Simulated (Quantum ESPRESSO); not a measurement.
# The crystal structure of CoTe₂

CoTe₂ in the orthorhombic space group Pnnm; a = 5.289 Å, b = 6.248 Å and c = 3.887 Å. This is the relaxed structure, by vdW-DF in Quantum ESPRESSO.

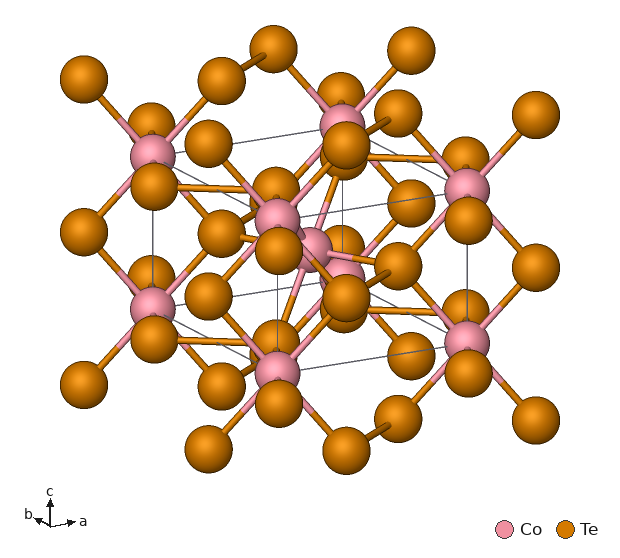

The frame is the conventional cell. Atoms beyond the cell are drawn where they complete the neighbours of those inside.

## Read from the plot

1. How many Te atoms surround each Co, and how are they arranged?
2. And seen from Te: to which atoms is it bound?

## Answers

1. Six Te, at the corners of an octahedron, 2.55–2.57 Å away.
2. To three Co and one Te.

Cost of the run (Quantum ESPRESSO's pw.x, cell relaxation, vdW-DF-cx, spin-polarised, CoTe2, 6 atoms, k-mesh 4×4×6, cutoff 612.3 eV): 15 min of wall time on 4 MPI ranks of Intel Xeon 6975P-C (Granite Rapids), shared host.

[This study's Quantum ESPRESSO runs used version 7.5.]
